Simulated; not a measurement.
# La_Li in LiF (Fm-3m), charge +2

One charge state (+2) of a substitutional impurity in LiF (Fm-3m), run in a cell of 54 host atoms with 1 Li taken out and 1 La put in.

Method: plane-wave PAW DFT, PBEsol; relaxation and single points of a defect supercell at fixed charge in a uniform background.

## 1. Starting point

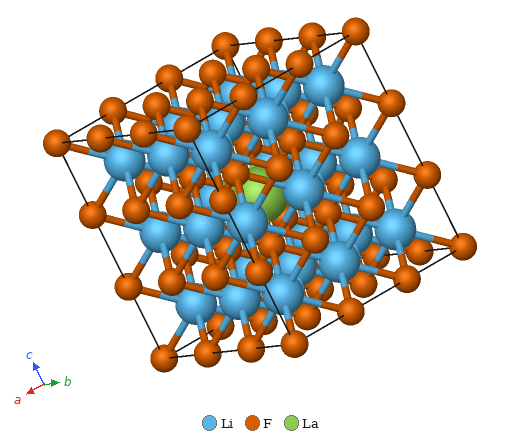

The cell as given, slightly off an axis (lithium blue, fluorine orange, lanthanum green). Bonds to atoms that aren't drawn are left out. Some periodic images of atoms are drawn too.

The cell holds 54 atoms: 26 Li, 27 F and 1 La. Cell: a = 8.499 Å, b = 8.499 Å, c = 8.499 Å, α = 60.0°, β = 60.0°, γ = 60.0°. It derives from LiF (space group Fm-3m). Nearest the centre at fractional (0.667, 0.667, 0.333): La51 at 0.00 Å, F28 at 2.00 Å, F34 at 2.00 Å, F32 at 2.00 Å, F44 at 2.00 Å, F46 at 2.00 Å, F50 at 2.00 Å, Li13 at 2.83 Å. The cell carries charge +2.

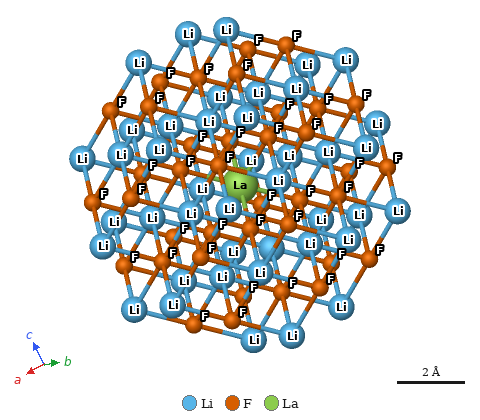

The atoms within 5 Å of the centre.

Structure file:

```xyz
54
Lattice="0.0000 6.0099 6.0099 6.0099 0.0000 6.0099 6.0099 6.0099 0.0000" Properties=species:S:1:pos:R:3 pbc="T T T"
Li    0.0000    0.0000    0.0000
F     2.0033    2.0033    2.0033
Li    2.0033    2.0033    0.0000
F     4.0066    4.0066    2.0033
Li    4.0066    4.0066    0.0000
F     6.0099    6.0099    2.0033
Li    2.0033    0.0000    2.0033
F     4.0066    2.0033    4.0066
Li    4.0066    2.0033    2.0033
F     6.0099    4.0066    4.0066
Li    6.0099    4.0066    2.0033
F     8.0132    6.0099    4.0066
Li    4.0066    0.0000    4.0066
F     6.0099    2.0033    6.0099
Li    6.0099    2.0033    4.0066
F     8.0132    4.0066    6.0099
Li    8.0132    4.0066    4.0066
F    10.0165    6.0099    6.0099
Li    0.0000    2.0033    2.0033
F     2.0033    4.0066    4.0066
Li    2.0033    4.0066    2.0033
F     4.0066    6.0099    4.0066
Li    4.0066    6.0099    2.0033
F     6.0099    8.0132    4.0066
Li    2.0033    2.0033    4.0066
F     4.0066    4.0066    6.0099
Li    4.0066    4.0066    4.0066
F     6.0099    6.0099    6.0099
Li    6.0099    6.0099    4.0066
F     8.0132    8.0132    6.0099
Li    4.0066    2.0033    6.0099
F     6.0099    4.0066    8.0132
Li    6.0099    4.0066    6.0099
F     8.0132    6.0099    8.0132
Li    8.0132    6.0099    6.0099
F    10.0165    8.0132    8.0132
Li    0.0000    4.0066    4.0066
F     2.0033    6.0099    6.0099
Li    2.0033    6.0099    4.0066
F     4.0066    8.0132    6.0099
Li    4.0066    8.0132    4.0066
F     6.0099   10.0165    6.0099
Li    2.0033    4.0066    6.0099
F     4.0066    6.0099    8.0132
Li    4.0066    6.0099    6.0099
F     6.0099    8.0132    8.0132
Li    6.0099    8.0132    6.0099
F     8.0132   10.0165    8.0132
Li    4.0066    4.0066    8.0132
F     6.0099    6.0099   10.0165
La    6.0099    6.0099    8.0132
F     8.0132    8.0132   10.0165
Li    8.0132    8.0132    8.0132
F    10.0165   10.0165   10.0165
```

The host's dielectric constants go in as inputs: 2.09 for the electrons alone, 9.46 with the ions, from a response run on this crystal (DFPT, PBEsol) at that run's own cell.

The cell's shortest repeat is 8.5 Å.

## 2. Relaxing the atoms, PBEsol

Random displacements of about 0.05 Å break the site symmetry at the start, so that the relaxation can reach a distorted minimum if there is one. Forces are taken at one point at (¼, ¼, ¼). The cell holds 2 electrons fewer than the neutral one, with a uniform background that keeps it neutral on the whole.

Contents of qp2.relax/input.yaml:

```yaml
crystal:
  lattice:
    - [0.0, 2.00329385, 2.00329385]
    - [2.00329385, 0.0, 2.00329385]
    - [2.00329385, 2.00329385, 0.0]
  atoms:
    - { symbol: Li, position: [0.0, 0.0, 0.0] }
    - { symbol: F, position: [0.5, 0.5, 0.5] }
  supercell: [3, 3, 3]
  defects: [{ substitution: { at: 50, symbol: La } }]
total_charge: 2
basis:
  ecutwfc: 420
  xc_grid: 2
hamiltonian:
  xc: pbesol
  pseudopotentials: { kind: paw, paw: { folder: soft_1 }, xc_functional: pbe }
kpoints:
  mp_grid: { grid: [1, 1, 1], shift: [0.25, 0.25, 0.25] }
scf:
  occupations: { method: fixed }
  max_iter: 80
output:
  forces: true
  charged_corrections: { epsilon: 2.09, static_epsilon: 9.46 }
relax:
  f_tol: 0.02
  max_steps: 80
  random_displacement: { amplitude: 0.05, seed: 2959 }
checkpoint:
  write: "../qp2.relax.run"
  compress: false
  write_wavefunctions: true
  write_every: 100000
```

Command:

```
$ dft run input.yaml --threads 4 --pin off --max-ram 7536MiB --backend cpu --events-out ev --progress --plain --runs-dir out
```

Numbers of over 12 decimals in the logs are rounded to 6 here.

Log:

```text
[... repeated set-up lines and file paths are left out, and long positions are rounded to six places ...]
Engine: dft, aarch64-unknown-linux-gnu
Pseudopotentials: kind: paw
Pseudopotential: Li, paw, valence charge 3, recommended cutoff 420 eV (normal), soft_1/Li.paw
Pseudopotential: F, paw, valence charge 7, recommended cutoff 420 eV (normal), soft_1/F.paw
Pseudopotential: La, paw, valence charge 11, recommended cutoff 420 eV (normal), soft_1/La.paw
Functional definition: PBEsol
  exchange = pbesol_x
  correlation = pbesol_c
Crystal: 54 atoms, lattice volume = 434.138 Å³
Basis set: ecut = 420 eV, 8441 PW (Γ), exchange–correlation on 120×120×120 points (8 copies of the dense FFT grid, shifted against one another)
Bands: 192, of which v1, the nominal top of the filled ones, is band 138 counted from 1 (137 counted from 0)
Symmetry: 1 space group operations
k-points: 1
Non-local potential: Li, projectors of the file, l = 0: 3, l = 1: 2, l = 2: 1
Non-local potential: F, projectors of the file, l = 0: 2, l = 1: 2, l = 2: 1
Non-local potential: La, projectors of the file, l = 0: 3, l = 1: 2, l = 2: 2, l = 3: 3
PAW form: soft (Blöchl's): semilocal exchange-correlation on the pseudo side does not see the compensation charge
PAW frozen core: F, regenerated for the run's functional, and the local potential with it (the file was generated under x = pbe(κ = 0.804, μ = 0.219515), c = pbe(β = 0.066725))
PAW frozen core: La, regenerated for the run's functional, and the local potential with it (the file was generated under x = pbe(κ = 0.804, μ = 0.219515), c = pbe(β = 0.066725))
PAW one-centre angular grid: Li, 110 points (default); XC on 64 Gauss nodes
PAW one-centre angular grid: F, 110 points (default); XC on 64 Gauss nodes
PAW one-centre angular grid: La, 590 points (default); XC on 64 Gauss nodes
Initial density: superposition of atomic densities (chi_scale 0.1, normalization cell, long waves kept (reshape's long-wave potential 0.21 eV rms))
Initial wavefunctions: pseudopotential atomic-orbital guess
Functional: x = pbesol(κ = 0.804, μ = 0.123457), c = pbesol(β = 0.046)
SCF iter   1: F=—  HF=-33150.329016 eV  |F-HF|=—  |Δ(HF+E_count)|=         —  Δρ=3.48e-1  dr2=9.60e2  ethr=3.10e-3  ⟨swp⟩=4.0  Hψ=570  notcnv=0  defer=47
preconditioner: auto → Resta (q_TF=auto, 2.530 Å⁻¹)  ε∞=3.3  [insulator: Δε(μ)=0.062 eV  Ē_g=17.476 eV  n_scr=112 (ndim 8)  ℏωp=26.6 eV  f_vac=0.000  ε∞_Penn≈3.3]
SCF iter   2: F=—  HF=-33246.874706 eV  |F-HF|=—  |Δ(HF+E_count)|=    9.65e1  Δρ=2.23e-1  dr2=3.72e2  ethr=3.10e-3  ⟨swp⟩=6.0  Hψ=539  notcnv=0  defer=48
SCF iter   3: F=—  HF=-33173.138315 eV  |F-HF|=—  |Δ(HF+E_count)|=    7.37e1  Δρ=1.17e-1  dr2=6.43e1  ethr=3.10e-3  ⟨swp⟩=4.0  Hψ=423  notcnv=0  defer=48
SCF iter   4: F=—  HF=-33154.084887 eV  |F-HF|=—  |Δ(HF+E_count)|=    1.91e1  Δρ=6.60e-2  dr2=2.53e1  ethr=3.10e-3  ⟨swp⟩=2.0  Hψ=321  notcnv=0  defer=48
SCF iter   5: F=—  HF=-33145.764110 eV  |F-HF|=—  |Δ(HF+E_count)|=    8.32e0  Δρ=3.79e-2  dr2=9.28e0  ethr=3.10e-3  ⟨swp⟩=3.0  Hψ=328  notcnv=0  defer=52
SCF iter   6: F=—  HF=-33142.883071 eV  |F-HF|=—  |Δ(HF+E_count)|=    2.88e0  Δρ=1.75e-2  dr2=3.03e0  ethr=3.10e-3  ⟨swp⟩=2.0  Hψ=318  notcnv=0  defer=52
SCF iter   7: F=—  HF=-33141.556230 eV  |F-HF|=—  |Δ(HF+E_count)|=    1.33e0  Δρ=4.00e-3  dr2=2.01e-1  ethr=1.10e-3  ⟨swp⟩=4.0  Hψ=336  notcnv=0  defer=51
SCF iter   8: F=—  HF=-33141.473117 eV  |F-HF|=—  |Δ(HF+E_count)|=   8.31e-2  Δρ=2.38e-3  dr2=2.45e-2  ethr=7.27e-5  ⟨swp⟩=3.0  Hψ=315  notcnv=0  defer=52
SCF iter   9: F=—  HF=-33141.471883 eV  |F-HF|=—  |Δ(HF+E_count)|=   1.23e-3  Δρ=2.08e-3  dr2=1.53e-2  ethr=8.88e-6  ⟨swp⟩=4.0  Hψ=273  notcnv=0  defer=52
SCF iter  10: F=—  HF=-33141.465477 eV  |F-HF|=—  |Δ(HF+E_count)|=   6.41e-3  Δρ=4.13e-4  dr2=1.39e-3  ethr=5.56e-6  ⟨swp⟩=4.0  Hψ=323  notcnv=0  defer=52
SCF iter  11: F=—  HF=-33141.465355 eV  |F-HF|=—  |Δ(HF+E_count)|=   1.22e-4  Δρ=1.03e-4  dr2=5.34e-5  ethr=5.03e-7  ⟨swp⟩=3.0  Hψ=260  notcnv=0  defer=52
SCF iter  12: F=—  HF=-33141.465354 eV  |F-HF|=—  |Δ(HF+E_count)|=   1.59e-6  Δρ=5.55e-5  dr2=1.15e-5  ethr=1.93e-8  ⟨swp⟩=2.0  Hψ=306  notcnv=0  defer=52
SCF iter  13: F=-33141.465350 eV  HF=-33141.465350 eV  |F-HF|=5.52e-7  |Δ(HF+E_count)|=   3.45e-6  Δρ=1.61e-5  dr2=8.45e-7  ethr=3.62e-9  ⟨swp⟩=4.0  Hψ=492  notcnv=0
SCF 1 converged in 13 iterations: F = -33141.465350 eV  dr2 = 8.45e-7
  greatest PAW one-centre occupation: 1.000 electrons in one spin orbital (limit 2), on the Li atom at site 38 (counted from 0), in its partial waves of l = 0
relax step   1: F+E_penalty+E_count = -33141.46534954 eV  Δ(F+E_penalty+E_count) = +0.000e0 eV  max|allowed force component| = 6.866e0 eV/Å  Δτ_max = 0.0000 Å  (13 SCF iters, dr2 threshold 1.00e-5 eV, accepted)
[... the SCF cycles and remarks between the steps are left out from here to the last step ...]
relax step   2: F+E_penalty+E_count = -33146.02615515 eV  Δ(F+E_penalty+E_count) = -4.561e0 eV  max|allowed force component| = 9.185e-1 eV/Å  Δτ_max = 0.1961 Å  (7 SCF iters, dr2 threshold 1.00e-4 eV, accepted)
relax step   3: F+E_penalty+E_count = -33146.90244344 eV  Δ(F+E_penalty+E_count) = -8.763e-1 eV  max|allowed force component| = 2.874e-1 eV/Å  Δτ_max = 0.1162 Å  (6 SCF iters, dr2 threshold 5.27e-5 eV, accepted)
relax step   4: F+E_penalty+E_count = -33147.02858794 eV  Δ(F+E_penalty+E_count) = -1.261e-1 eV  max|allowed force component| = 6.641e-2 eV/Å  Δτ_max = 0.0664 Å  (6 SCF iters, dr2 threshold 5.16e-6 eV, accepted)
SCF iter   1: F=—  HF=-33147.041795 eV  |F-HF|=—  |Δ(HF+E_count)|=         —  Δρ=3.17e-3  dr2=2.80e-2  ethr=1.02e-4  ⟨swp⟩=5.0  Hψ=378  notcnv=0  defer=50
SCF iter   2: F=—  HF=-33147.041030 eV  |F-HF|=—  |Δ(HF+E_count)|=   7.64e-4  Δρ=1.62e-3  dr2=7.81e-3  ethr=1.01e-5  ⟨swp⟩=2.0  Hψ=202  notcnv=0  defer=52
SCF iter   3: F=—  HF=-33147.041275 eV  |F-HF|=—  |Δ(HF+E_count)|=   2.44e-4  Δρ=5.51e-4  dr2=8.65e-4  ethr=2.83e-6  ⟨swp⟩=3.0  Hψ=267  notcnv=0  defer=52
SCF iter   4: F=—  HF=-33147.041083 eV  |F-HF|=—  |Δ(HF+E_count)|=   1.92e-4  Δρ=1.32e-4  dr2=6.12e-5  ethr=3.13e-7  ⟨swp⟩=2.0  Hψ=256  notcnv=0  defer=50
SCF iter   5: F=—  HF=-33147.041438 eV  |F-HF|=—  |Δ(HF+E_count)|=   3.56e-4  Δρ=3.19e-5  dr2=3.27e-6  ethr=2.22e-8  ⟨swp⟩=2.0  Hψ=251  notcnv=0  defer=47
SCF iter   6: F=—  HF=-33147.041440 eV  |F-HF|=—  |Δ(HF+E_count)|=   1.68e-6  Δρ=2.47e-5  dr2=1.49e-6  ethr=1.18e-9  ⟨swp⟩=2.0  Hψ=271  notcnv=0  defer=47
SCF iter   7: F=-33147.041440 eV  HF=-33147.041440 eV  |F-HF|=5.48e-9  |Δ(HF+E_count)|=   3.33e-7  Δρ=2.80e-6  dr2=2.42e-8  ethr=3.62e-11  ⟨swp⟩=3.0  Hψ=617  notcnv=0
SCF 5 converged in 7 iterations: F = -33147.041440 eV  dr2 = 2.42e-8
relax step   5: F+E_penalty+E_count = -33147.04143983 eV  Δ(F+E_penalty+E_count) = -1.285e-2 eV  max|allowed force component| = 9.261e-3 eV/Å  Δτ_max = 0.0346 Å  (7 SCF iters, accepted)
NSCF: frozen V_eff on 1 k-points
the band table was solved once a step of the walk had ended and its energy, with any forces and stress, was formed, with the checks that follow a solve (914 applications of the Hamiltonian). They found nothing against the state; [...]
SCF converged after 7 iterations
Free energy (F): -33147.041440 eV
Harris-Foulkes:  -33147.041440 eV  (|F-HF|=5.48e-9)
Internal energy: -33147.041440 eV  (E = F + TS)
E sigma→0 (E₀):  -33147.041440 eV
Fermi energy:    1.974815 eV
--- Per-component energies (eV) ---
  E_band       = -2924.680087
  E_kinetic    = 5993.433891
  E_local      = -17347.195786  (includes V_loc(G=0)·N_el)
  E_nonlocal   = 1947.136783
  E_hartree    = 6034.308605
  E_xc         = -2441.451872
  E_vxc        = -3115.410775  (∫ρ·V_xc dr)
  E_paw        = -11270.890674  (= ΣΔE_a)
  E_vpaw       = -2471.283222  (= ΣTr[D̂ρ^β])
  E_aug_tail   = 0.025473  (compensation charges beyond the density's cutoff)
  E_ewald      = -16063.722848
  E_core_change = 1.314988  (= ΣΔE_core)
  E_smearing   = -0.000000  (= −TS)
  E_closure    = -0.000000  (closes the sum)
  E_deformation_potential = 33.997064  (in the stress; not in F)
  Σ components = -33147.041440   (vs F -33147.041440, Δ=0.00e0)
--- Forces (eV/Å), atoms counted from 1 ---
  atom   1  Li     0.00210628     0.00072181     0.00422999
  atom   2  F     -0.00504265    -0.00473540    -0.00027438
  [... 25 atoms left out ...]
  atom  28  F      0.00132945     0.00496631     0.00057334
  [... 3 atoms left out ...]
  atom  32  F      0.00882344     0.00308482     0.00636390
  [... 1 atom left out ...]
  atom  34  F     -0.00055266    -0.00897264     0.00084322
  atom  35  Li     0.00111722    -0.00127628    -0.00108699
  [... 8 atoms left out ...]
  atom  44  F      0.00045484     0.00875726     0.00220191
  [... 1 atom left out ...]
  atom  46  F     -0.00925958     0.00187222    -0.00619900
  atom  47  Li     0.00045188     0.00053227    -0.00138672
  [... 2 atoms left out ...]
  atom  50  F     -0.00055312    -0.00820473    -0.00101072
  atom  51  La     0.00074762    -0.00329504    -0.00023804
  [... 1 atom left out ...]
  atom  53  Li     0.00351141     0.00446080    -0.00203318
  [... 1 atom left out ...]
  max |Σ_I F_I| component: 1.55e-4 eV/Å
--- Charged-cell corrections in eV (Makov–Payne, q = +2.000 e, ε = 9.460) ---
  F (periodic)     = -33147.041440  (uncorrected; the corrections below are reported, never added to it)
  E_corr1          = +1.161237  (monopole, q²α_M/2εL)
  F Makov-Payne    = -33145.880202  (F + E_corr1; no measured alignment; for a localised charge, not one spread in a band: unchecked)
  no potential alignment in this run, which stands beside a crystal: run the host's input off dft write-host-input, and read the two finished runs by dft place-levels (neither reads a slab, a wire or a sheet, whose cell leaves a vacuum)
--- Band table (eV) ---
  k-point 0: bands = ["-38.1517", "-38.1383", "-38.1363", "-38.1359", [... 184 left out ...] "17.9128", "18.4797", "18.4906", "18.6252"]
--- Relaxed structure (5 steps of the walk, 5 accepted, 0 SCFs on fresh bases) ---
  F+E_penalty+E_count = -33147.04143983 eV   max|allowed force component| = 9.261e-3 eV/Å
  atoms:
    - { symbol: Li, position: [0.007907, 0.006701, -0.007569] }
    - { symbol: F, position: [0.167361, 0.166530, 0.165107] }
    [... 25 atoms left out ...]
    - { symbol: F, position: [0.482365, 0.480654, 0.519566] }
    [... 3 atoms left out ...]
    - { symbol: F, position: [0.481340, 0.852632, 0.146763] }
    [... 1 atom left out ...]
    - { symbol: F, position: [0.481425, 0.850968, 0.519802] }
    - { symbol: Li, position: [0.311458, 0.666122, 0.689594] }
    [... 8 atoms left out ...]
    - { symbol: F, position: [0.853778, 0.480610, 0.147735] }
    [... 1 atom left out ...]
    - { symbol: F, position: [0.852247, 0.480835, 0.518326] }
    - { symbol: Li, position: [0.667422, 0.310457, 0.688978] }
    [... 2 atoms left out ...]
    - { symbol: F, position: [0.854155, 0.851294, 0.146921] }
    - { symbol: La, position: [0.666837, 0.667565, 0.332071] }
    [... 1 atom left out ...]
    - { symbol: Li, position: [0.667303, 0.666420, 0.689233] }
    [... 1 atom left out ...]
```

Run time: 26 s. Hardware: 4 threads of Arm Neoverse V1, shared host; peak memory 0.85 GiB; 95 s of CPU time.

The steps of the relaxation:

| step | energy less that of the first step (eV) | largest force component (eV/Å) |
| --- | --- | --- |
| 1 | 0.0000 | 6.8656 |
| 2 | -4.5608 | 0.9185 |
| 3 | -5.4371 | 0.2874 |
| 4 | -5.5632 | 0.0664 |
| 5 | -5.5761 | 0.0093 |

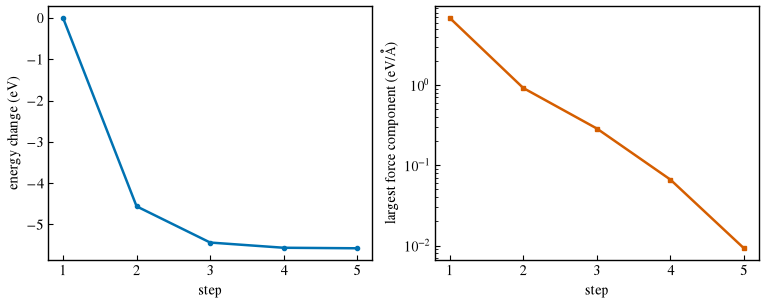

Energy and largest force along the relaxation.

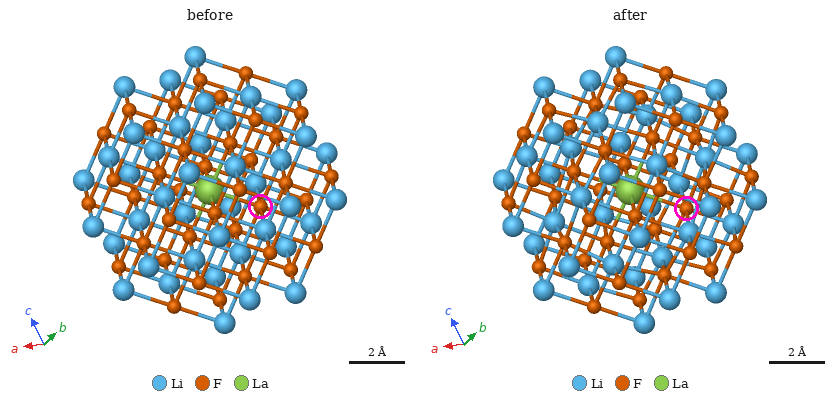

Before and after: the atoms that start within 5 Å of the centre. F32, which moves most, is ringed if it is among them.

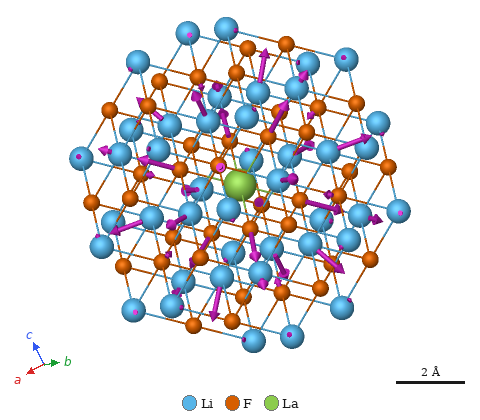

Displacements in the relaxation from the typed sites near the centre, exaggerated, the mean shift taken out; the longest in the cell stands for 0.23 Å.

The atoms that moved most (Å, from the sites as typed, ahead of the random displacement, the mean shift of all atoms taken out):

| atom | dx | dy | dz | length |
| --- | --- | --- | --- | --- |
| F32 | 0.000 | -0.235 | 0.001 | 0.235 |
| F50 | -0.007 | 0.004 | 0.230 | 0.230 |
| F34 | 0.229 | 0.005 | -0.009 | 0.229 |
| F44 | -0.227 | 0.006 | 0.003 | 0.227 |
| F28 | 0.005 | 0.009 | -0.225 | 0.225 |
| F46 | -0.001 | 0.221 | -0.004 | 0.221 |
| Li37 | -0.001 | -0.142 | 0.141 | 0.201 |
| Li21 | 0.141 | -0.142 | -0.002 | 0.200 |

The largest force component ends at 0.0093 eV/Å, within the tolerance of 0.02 eV/Å. The energy fell by 5.58 eV, counted from the randomly displaced start.

Neighbours of La51 at the end:

| atom | distance (Å) |
| --- | --- |
| F32 | 2.228 |
| F50 | 2.230 |
| F34 | 2.231 |
| F44 | 2.231 |
| F28 | 2.232 |
| F46 | 2.234 |
| Li37 | 3.025 |
| Li21 | 3.026 |
| Li49 | 3.027 |
| Li33 | 3.028 |
| Li13 | 3.028 |
| Li39 | 3.028 |
| Li35 | 3.030 |
| Li45 | 3.032 |
| Li15 | 3.032 |
| Li53 | 3.033 |

[end of part 1 of 2]

[Logs are printed without paths, hosts, clocks, repeated set-up lines and the standing remarks that a program may print on its own settings, such as how far it seeks lower states.]

[Hosts, paths, dates, database ids (printed as entryN), source tags and the programs' standing remarks are cut or masked in the printed files.]

[A defect's name tells the site on which it was built; relaxed atoms can leave that site.]

[For some hosts the program warned that the k-mesh of the response run may be too coarse for force constants and the static dielectric constant; such warnings are not shown here.]
